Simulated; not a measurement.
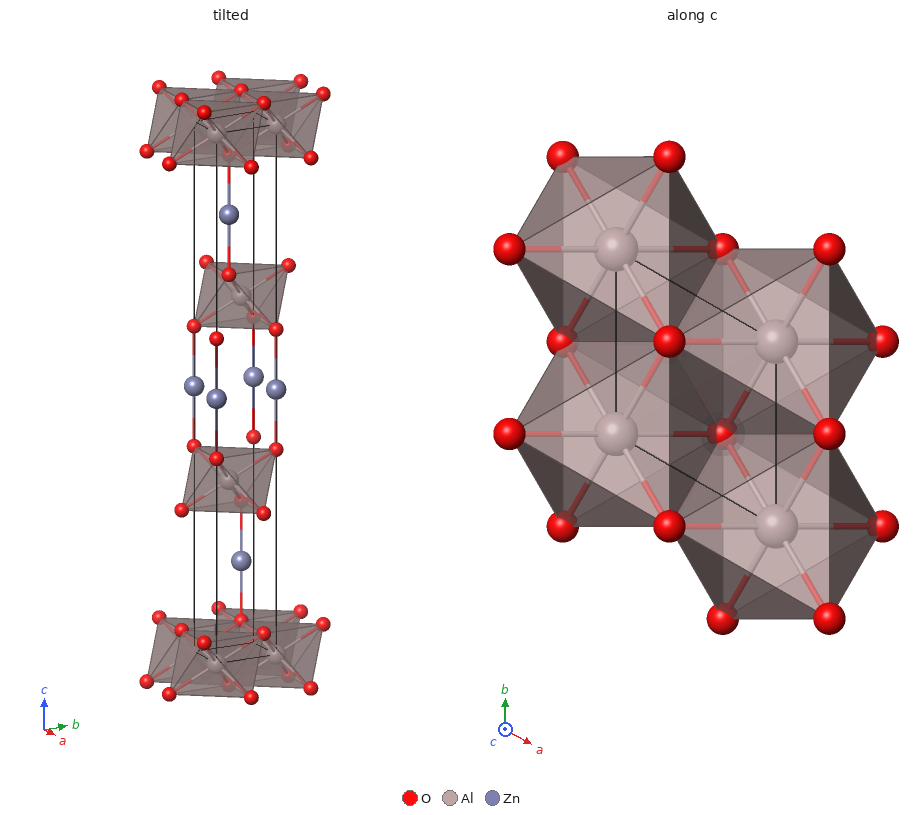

Drawn in the polyhedral manner and seen slightly off an axis and along the c axis. The parallelepiped is the drawn cell (a repeat of the simulation cell). Some atoms of the next cells are drawn as well. Cell: a = 2.88 Å, b = 2.88 Å, c = 18.26 Å, α = 90.04°, β = 89.96°, γ = 120.00°.

The structure comes from a structure type filled with these elements by a generator (whether the compound takes this form wasn't checked). Earlier steps of the study, as a rule a relaxation of our own, may have changed the cell and positions, so they can lie some per cent off the listed ones. It went into a calculation with the program.

Q: Summary of the structure:

A: The structure is one of AlZnO2. Within 0.01 Å the space group is R-3m (No. 166), rhombohedral (trigonal R): delafossite (3R) type. Counting shared atoms by their share gives 3 Al, 3 Zn, 6 O, or 12 atoms. The polyhedra are AlO6 octahedra; they share edges. Each O atom is coordinated by three Al and one Zn in a distorted tetrahedral arrangement (about 1.9 Å to Al, 2.1 Å to Zn). Al is coordinated by six O in a distorted octahedral arrangement at about 1.9 Å. About every Zn there are two O in a linear arrangement at about 2.1 Å. The bonds build a three-dimensional framework.

All computed values are from the program, DFT PBE, scalar-relativistic, plane waves, PAW. Settings: wavefunction cutoff 420 eV, k-points about 0.14 Å⁻¹ apart, Gaussian smearing of 0.1 eV, no spin polarisation.

Q: Is it conducting or gapped at this level?

A: A metal: bands cross the Fermi level.

Q: What does a Bader analysis give?

A: Al +2.54 e; Zn +0.59 e; O -1.56 e.

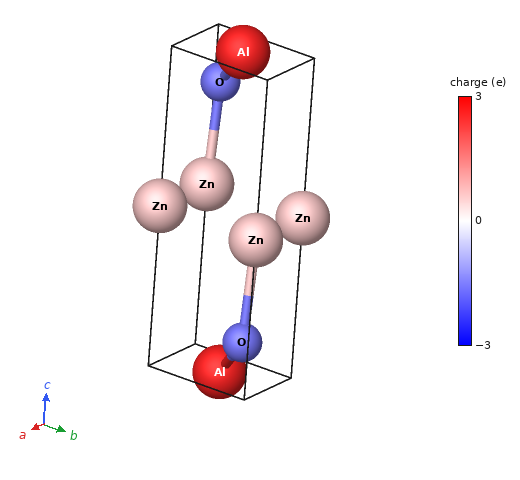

The atoms coloured by those charges. The run's cell of 4 atoms is drawn, so axes and origin can differ from the first picture.

Q: Has the structure come to rest?

A: Yes. All forces vanish to within 0.01 eV/Å. The pressure is 0.0 GPa, close to zero.

The PBE single point behind this (4 atoms in its input) needed 3.6 min (wall time) on one thread of Arm Neoverse N1, with a peak memory of 1.1 GiB. Launch command: `dft run input.yaml --threads 1 --pin off --max-ram 2560MiB --backend cpu --events-out ev --progress --plain --runs-dir out`. The host was shared, so the time is rough. The program was a development build.
